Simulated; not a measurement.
# Structure of KNiF₃

KNiF₃, cubic, space group Pm3̄m (No. 221); a = 3.974 Å. Cell and atoms were relaxed with PBEsol.

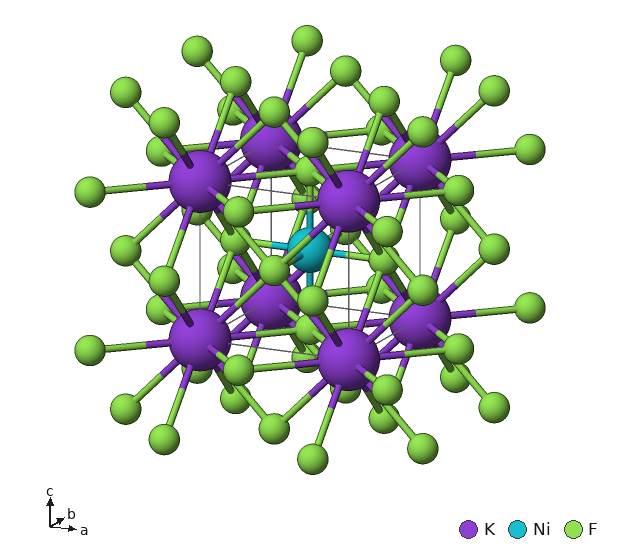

Thin lines mark the conventional cell. Atoms beyond the cell are drawn where they complete the neighbours of those inside.

## Exercises

1. How many F atoms surround each K, and how are they arranged?
2. How many F atoms surround each Ni, and how are they arranged?

## Answers

1. Twelve F, at the corners of a regular cuboctahedron, 2.81 Å away.
2. Six F, at the corners of a regular octahedron, 1.99 Å away.

The run (cell relaxation, PBEsol, spin-polarised, KNiF3, 10 atoms, k-mesh 6×6×6, cutoff 1333.4 eV) took 63 s on 4 threads of Arm Neoverse V2, shared host.
